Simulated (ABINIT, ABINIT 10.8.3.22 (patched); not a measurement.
**A GW run on Ca2FeH6 (Fm-3m) in ABINIT, with inputs changed**

What do changed inputs do to GW on Ca2FeH6 (Fm-3m)?

Program: ABINIT 10.8.3.22 (patched build). Level of theory: LDA and many-body steps on it, plane waves. Results are calculated unless marked as measured.

### Step 1. The starting structure

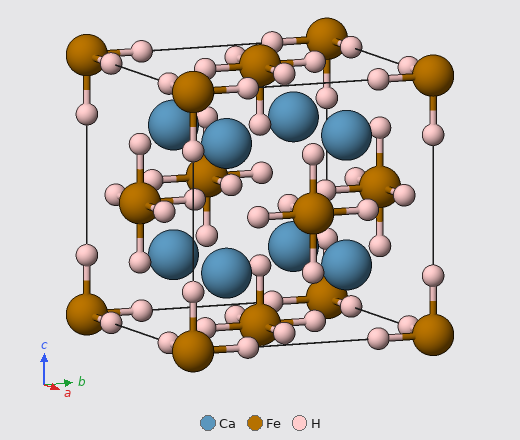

The starting structure, seen slightly off an axis (calcium blue, iron orange, hydrogen pink). This picture shows the conventional cell, with its axes. Some periodic images of atoms are drawn too.

The cell and positions are those that the Materials Project relaxed with its own functionals (PBE, PBE+U or r2SCAN), kept fixed.

### Step 2. Screening, 2×2×2 mesh, 77 bands, screening to 114.3 eV

This step: ABINIT 10.8.3.22 (patched build); RPA screening on LDA, plane waves, norm-conserving pseudopotentials.

The RPA dielectric matrix is built and inverted for each q.

Contents of run.abi:

```
acell 3*1.0 Angstrom
rprim 
  0.000000000000 3.496077550000 3.496077550000
  3.496077550000 0.000000000000 3.496077550000
  3.496077550000 3.496077550000 0.000000000000
ntypat 3
znucl 20 26 1
natom 9
typat 1 1 2 3 3 3 3 3 3
xred 
  0.250000000000 0.250000000000 0.250000000000
  0.750000000000 0.750000000000 0.750000000000
  0.000000000000 0.000000000000 0.000000000000
  0.771967350000 0.228032650000 0.228032650000
  0.228032650000 0.771967350000 0.771967350000
  0.228032650000 0.771967350000 0.228032650000
  0.771967350000 0.228032650000 0.771967350000
  0.228032650000 0.228032650000 0.771967350000
  0.771967350000 0.771967350000 0.228032650000
pp_dirpath "pseudos"
pseudos "Ca.upf, Fe.upf, H.upf"
ecut 39
ngkpt 2 2 2
nshiftk 1
shiftk 0 0 0
kptopt 1
chksymbreak 0
istwfk *1
occopt 1
irdwfk 1
optdriver 3
nband 77
ecuteps 4.2
inclvkb 2
awtr 1
symchi 1
indata_prefix "in"
outdata_prefix "out"
tmpdata_prefix "tmp"
```

Command:

```bash
$ abinit run.abi > log
```

Log:

```text
.Version 10.8.3.22 of ABINIT. v10.8.2 released Aug 2026.

 Symmetries : space group Fm -3 m (#225); Bravais cF (face-center cubic)
[... echo of the input left out ...]
== DATASET  1 ==================================================================
-   mpi_nproc: 1, omp_nthreads: -1 (-1 if OMP is not activated)

--- !DatasetInfo
iteration_state: {dtset: 1, }
dimensions: {natom: 9, nkpt: 3, mband: 77, nsppol: 1, nspinor: 1, nspden: 1, mpw: 6754, }
cutoff_energies: {ecut:  39.0, pawecutdg:  -1.0, }
electrons: {nelect:   4.20000000E+01, charge:   0.00000000E+00, occopt:   1.00000000E+00, tsmear:   1.00000000E-02, }

 SCREENING: Calculation of the susceptibility and dielectric matrices

 Based on a program developped by R.W. Godby, V. Olevano, G. Onida, and L. Reining.
 Incorporated in ABINIT by V. Olevano, G.-M. Rignanese, and M. Torrent.
.Using double precision arithmetic ; gwpc =  8

[... cell and pseudopotentials left out ...]
--------------------------------------------------------------------------------

 ==== K-mesh for the wavefunctions ====
 Number of points in the irreducible wedge :     3
[... list of points left out ...]
 Together with 48 symmetry operations and time-reversal symmetry
 yields     8 points in the full Brillouin Zone.

 ==== Q-mesh for the screening function ====
 Number of points in the irreducible wedge :     3
[... list of points left out ...]
 Together with 48 symmetry operations and time-reversal symmetry
 yields     8 points in the full Brillouin Zone.

 setmesh: FFT mesh size selected  =    36x   36x   36
          total number of points  =        46656

 vcoul_init : cutoff-mode = AUXILIARY_FUNCTION
 q-points for optical limit:   1
     1)      0.000010    0.000020    0.000030

- screening: taking advantage of time-reversal symmetry
- Maximum band index for partially occupied states nbvw = 21
- Remaining bands to be divided among processors   nbcw = 56
- Number of bands treated by each node ~56

 Number of electrons calculated from density =   42.0000; Expected =   42.0000
 average of density, n =  0.072825
 r_s =    1.4855
 omega_plasma =   26.0313 [eV]

 calculating chi0 at frequencies [eV] :
  1    0.000000E+00    0.000000E+00
  2    0.000000E+00    2.603127E+01

--------------------------------------------------------------------------------
  q-point number  1        q = ( 0.000000, 0.000000, 0.000000) [r.l.u.]
--------------------------------------------------------------------------------
[... chi0 elements left out ...]
 For q-point:  0.000010 0.000020 0.000030
  dielectric constant =   5.0480
  dielectric constant without local fields =   5.9171

  Average fulfillment of the sum rule on Im[epsilon] for q-point    1 :     44.52  [%]
[... wings left out ...]
  q-point number  2        q = ( 0.500000, 0.000000, 0.000000) [r.l.u.]
--------------------------------------------------------------------------------
[... chi0 elements left out ...]
  Average fulfillment of the sum rule on Im[epsilon] for q-point    2 :     51.26  [%]

 [... 1 further q-points ...]
```

The job ended after 27 s (1 MPI rank of Arm Neoverse V1, shared host; peak memory 0.33 GiB).

This step gave:

```
ε∞ with local fields, on this mesh, along the program's q direction : 5.048
the same without local fields                                       : 5.917
plasma frequency                                                    : 26.03 eV
plane waves in the screening matrix                                 : 259
```

Local fields lower ε∞ by 15 %. On a Γ-centred mesh this coarse the value itself is usually too large, while a short band sum pulls it down.

### Step 3. Base

The self-energy is evaluated for the states that the input lists, and the levels follow from it, in one-shot runs by the linearised quasiparticle equation.

This step: G0W0 on LDA, plane waves, norm-conserving pseudopotentials.

Changes to run.abi since step 2:

```diff
@@ -30,8 +30,17 @@
 irdwfk 1
-optdriver 3
+optdriver 4
 nband 77
+gwcalctyp 0
+ecutsigx 39
+symsigma 1
+nkptgw 2
+kptgw 
+  0.5000000000 0.5000000000 0.0000000000
+  0.0000000000 0.0000000000 0.0000000000
+bdgw 
+  20 23
+  19 23
 ecuteps 4.2
-inclvkb 2
-awtr 1
-symchi 1
+irdscr 1
+ppmodel 1
 indata_prefix "in"
```

Command:

```bash
$ abinit run.abi > log
```

Log:

```text
.Version 10.8.3.22 of ABINIT. v10.8.2 released Aug 2026.

 Symmetries : space group Fm -3 m (#225); Bravais cF (face-center cubic)
[... echo of the input left out ...]
== DATASET  1 ==================================================================
-   mpi_nproc: 1, omp_nthreads: -1 (-1 if OMP is not activated)

--- !DatasetInfo
iteration_state: {dtset: 1, }
dimensions: {natom: 9, nkpt: 3, mband: 77, nsppol: 1, nspinor: 1, nspden: 1, mpw: 6754, }
cutoff_energies: {ecut:  39.0, pawecutdg:  -1.0, }
electrons: {nelect:   4.20000000E+01, charge:   0.00000000E+00, occopt:   1.00000000E+00, tsmear:   1.00000000E-02, }

 SIGMA: Calculation of the GW corrections

 Based on a program developped by R.W. Godby, V. Olevano, G. Onida, and L. Reining.
 Incorporated in ABINIT by V. Olevano, G.-M. Rignanese, and M. Torrent.
.Using double precision arithmetic ; gwpc =  8

[... cell and pseudopotentials left out ...]
--------------------------------------------------------------------------------

 ==== K-mesh for the wavefunctions ====
 Number of points in the irreducible wedge :     3
[... list of points left out ...]
 Together with 48 symmetry operations and time-reversal symmetry
 yields     8 points in the full Brillouin Zone.

 ==== Q-mesh for screening function ====
 Number of points in the irreducible wedge :     3
[... list of points left out ...]
 Together with 48 symmetry operations and time-reversal symmetry
 yields     8 points in the full Brillouin Zone.

 vcoul_init : cutoff-mode = AUXILIARY_FUNCTION
 q-points for optical limit:   1
     1)      0.000010    0.000020    0.000030
 setmesh: FFT mesh size selected  =    54x   54x   54
          total number of points  =       157464

 Number of electrons calculated from density =   42.0000; Expected =   42.0000
 average of density, n =  0.072825
 r_s =    1.4855
 omega_plasma =   26.0313 [eV]

 === KS Band Gaps ===
  >>>> For spin  1
   Minimum direct gap =   1.2148 [eV], located at k-point      :   0.5000  0.5000  0.0000
   Fundamental gap    =   1.2148 [eV], Top of valence bands at :   0.5000  0.5000  0.0000
                                       Bottom of conduction at :   0.5000  0.5000  0.0000
 SIGMA fundamental parameters:
 PLASMON POLE MODEL  1
 number of plane-waves for SigmaX                 6735
 number of plane-waves for SigmaC and W            259
 number of plane-waves for wavefunctions          6735
 number of bands                                    77
 number of independent spin polarizations            1
 number of spinorial components                      1
 number of k-points in IBZ                           3
 number of q-points in IBZ                           3
 number of symmetry operations                      48
 number of k-points in BZ                            8
 number of q-points in BZ                            8
 number of frequencies for dSigma/dE                 9
 frequency step for dSigma/dE [eV]                0.25
 number of omega for Sigma on real axis              0
 max omega for Sigma on real axis  [eV]           0.00
 zcut for avoiding poles [eV]                     0.10

 EPSILON^-1 parameters (SCR file):
 dimension of the eps^-1 matrix on file            259
 dimension of the eps^-1 matrix used               259
 number of plane-waves for wavefunctions          6735
 number of bands                                    77
 number of q-points in IBZ                           3
 number of frequencies                               2
 number of real frequencies                          1
 number of imag frequencies                          1

 matrix elements of self-energy operator (all in [eV])

 Perturbative Calculation

--- !SelfEnergy_ee
iteration_state: {dtset: 1, }
kpoint     : [   0.500,    0.500,    0.000, ]
spin       : 1
KS_gap     :    1.215
QP_gap     :    2.328
Delta_QP_KS:    1.113
data: !SigmaeeData |
     Band     E0 <VxcDFT>   SigX SigC(E0)      Z dSigC/dE  Sig(E)    E-E0       E
       20   4.782 -24.523 -29.139   5.674   0.720  -0.389 -23.761   0.762   5.543
       21   4.782 -24.523 -29.139   5.674   0.720  -0.389 -23.761   0.762   5.543
       22   5.997 -20.625 -14.561  -3.625   0.769  -0.301 -18.750   1.875   7.872
       23   7.631 -12.800  -6.297  -3.877   0.822  -0.217 -10.642   2.158   9.789

--- !SelfEnergy_ee
iteration_state: {dtset: 1, }
kpoint     : [   0.000,    0.000,    0.000, ]
spin       : 1
KS_gap     :    2.759
QP_gap     :    4.207
Delta_QP_KS:    1.448
data: !SigmaeeData |
     Band     E0 <VxcDFT>   SigX SigC(E0)      Z dSigC/dE  Sig(E)    E-E0       E
       19   4.716 -24.137 -28.835   5.660   0.720  -0.389 -23.445   0.693   5.409
       20   4.716 -24.137 -28.835   5.660   0.720  -0.389 -23.445   0.693   5.409
       21   4.716 -24.137 -28.835   5.660   0.720  -0.389 -23.445   0.693   5.409
       22   7.475 -19.325 -12.293  -4.263   0.773  -0.294 -17.184   2.141   9.616
       23   7.475 -19.325 -12.293  -4.263   0.773  -0.294 -17.184   2.141   9.616

== END DATASET(S) ==============================================================
================================================================================

 -outvars: echo values of variables after computation  --------
           etotal      0.0000000000E+00
            nband          77
             nkpt           3
          spgroup         225
 [... the other variables as echoed above ...]

 Calculation completed.
```

The job ended after 13 s (1 MPI rank; peak memory 0.34 GiB).

This step gave:

```yaml
g0w0_gap_on_the_points_computed: 2.329 eV
starting_gap_on_the_mesh: 1.215 eV
k_of_the_valence_top: 0.5, 0.5, 0
k_of_the_conduction_bottom: 0.5, 0.5, 0
z_at_the_valence_top: 0.72
z_at_the_conduction_bottom: 0.769
least_direct_g0w0_gap_on_the_computed_points: 2.329 eV
```

The gap on the mesh goes from 1.21 eV to 2.33 eV, a correction of +1.11 eV.

### Step 4. Contour deformation on a plasmon-pole file

Changes to run.abi since step 3:

```diff
@@ -32,3 +32,3 @@
 nband 77
-gwcalctyp 0
+gwcalctyp 2
 ecutsigx 39
@@ -44,3 +44,2 @@
 irdscr 1
-ppmodel 1
 indata_prefix "in"
```

Command:

```bash
$ abinit run.abi > log
```

Log:

```text
.Version 10.8.3.22 of ABINIT. v10.8.2 released Aug 2026.

 Symmetries : space group Fm -3 m (#225); Bravais cF (face-center cubic)
================================================================================
 Values of the parameters that define the memory need of the present run
     intxc =       0    ionmov =       0      iscf =       7    lmnmax =       6
     lnmax =       6     mgfft =      54  mpssoang =       3    mqgrid =    3001
     natom =       9  nloc_mem =       1    nspden =       1   nspinor =       1
    nsppol =       1      nsym =      48    n1xccc =    2501    ntypat =       3
    occopt =       1   xclevel =       1
-    mband =          77        mffmem =           1         mkmem =           3
       mpw =        6754          nfft =      157464          nkpt =           3
================================================================================
  Rough estimation (10% accuracy) of disk space for files :
================================================================================

--------------------------------------------------------------------------------
------------- Echo of variables that govern the present computation ------------
--------------------------------------------------------------------------------
 -outvars: echo values of preprocessed input variables --------
            acell      1.8897261259E+00  1.8897261259E+00  1.8897261259E+00 Bohr

             bdgw          20      23      19      23
      chksymbreak           0
             ecut      3.90000000E+01 Hartree
          ecuteps      4.20000000E+00 Hartree
         ecutsigx      3.90000000E+01 Hartree
          ecutwfn      3.90000000E+01 Hartree
-          fftalg         112
        gwcalctyp           2
           irdscr           1
[...]
1)      0.000010    0.000020    0.000030
 setmesh: FFT mesh size selected  =    54x   54x   54
          total number of points  =       157464

 Number of electrons calculated from density =   42.0000; Expected =   42.0000
 average of density, n =  0.072825
 r_s =    1.4855
 omega_plasma =   26.0313 [eV]

 === KS Band Gaps ===
  >>>> For spin  1
   Minimum direct gap =   1.2148 [eV], located at k-point      :   0.5000  0.5000  0.0000
   Fundamental gap    =   1.2148 [eV], Top of valence bands at :   0.5000  0.5000  0.0000
                                       Bottom of conduction at :   0.5000  0.5000  0.0000
 SIGMA fundamental parameters:
 CONTOUR DEFORMATION
 number of plane-waves for SigmaX                 6735
 number of plane-waves for SigmaC and W            259
 number of plane-waves for wavefunctions          6735
 number of bands                                    77
 number of independent spin polarizations            1
 number of spinorial components                      1
 number of k-points in IBZ                           3
 number of q-points in IBZ                           3
 number of symmetry operations                      48
 number of k-points in BZ                            8
 number of q-points in BZ                            8
 number of frequencies for dSigma/dE                 9
 frequency step for dSigma/dE [eV]                0.25
 number of omega for Sigma on real axis              0
 max omega for Sigma on real axis  [eV]           0.00
 zcut for avoiding poles [eV]                     0.10

 EPSILON^-1 parameters (SCR file):
 dimension of the eps^-1 matrix on file            259
 dimension of the eps^-1 matrix used               259
 number of plane-waves for wavefunctions          6735
 number of bands                                    77
 number of q-points in IBZ                           3
 number of frequencies                               2
 number of real frequencies                          1
 number of imag frequencies                          1

 matrix elements of self-energy operator (all in [eV])

 Perturbative Calculation

--- !ERROR
message: |
    Fatal error

--- from the log ---
Fatal error
```

The job ended after 5 s (1 MPI rank; peak memory 0.34 GiB).

The run stopped with an error after 5 s.

The fault put into this input: contour deformation on a plasmon-pole file.

### Step 5. The runs together

Times are wall times on 1 MPI rank of Arm Neoverse V1, shared host, good to a factor of about two. A run's time includes the screening step that it read.

```tsv
run	mesh	bands	screening cutoff (eV)	DFT gap (eV)	gap on the mesh (eV)	direct (eV)	ε∞ used	time
base	2×2×2	77	114.3	1.215	2.329	2.329	5.05	40 s
```

### Step 6. Results

```
base         : 2.329 eV
known limits : not at the basis limit; no spin polarisation; d states lean on the start; coarse k mesh
```

What this shows: Bands and cutoff are finite, so the gap is not at the basis limit. The miss can reach some tenths of an eV and take either sign; the mesh is an error of its own. In the G0W0 run levels were corrected at 2 k points alone, so a gap called «on the mesh» is the least over those, and an edge elsewhere would be missed. The 2×2×2 mesh is coarse for this cell, which bears on the long-range parts of exchange and screening. The runs have no spin polarisation. For a closed low-spin shell that is the natural state; where a d or f shell is open it is a constraint, and the gap is then not the crystal's own. With d states at the gap, one-shot GW leans hard on its start.

[Paths, hosts, dates, memory and timing lines, banners, echoed tables and standing remarks are left out of the program output.]

[Logs are printed without paths, hosts, clocks, repeated set-up lines and the standing remarks that a program may print on its own settings, such as how far it seeks lower states.]

[Runs of the session that timed out or met a known fault of the program may be left out.]

[Hosts, paths, dates, database ids (printed as entryN), source tags and the programs' standing remarks are cut or masked in the printed files.]

[G0W0 gaps are taken among the corrected bands and points alone; a level outside them can change the order at an edge.]

[Where the unnamed code stands beside ABINIT at settings called matched, ABINIT's density can come from a denser mesh and the files from another edition; pairs whose starting gaps differed by over 0.03 eV were left out, so agreement reads better than it is.]
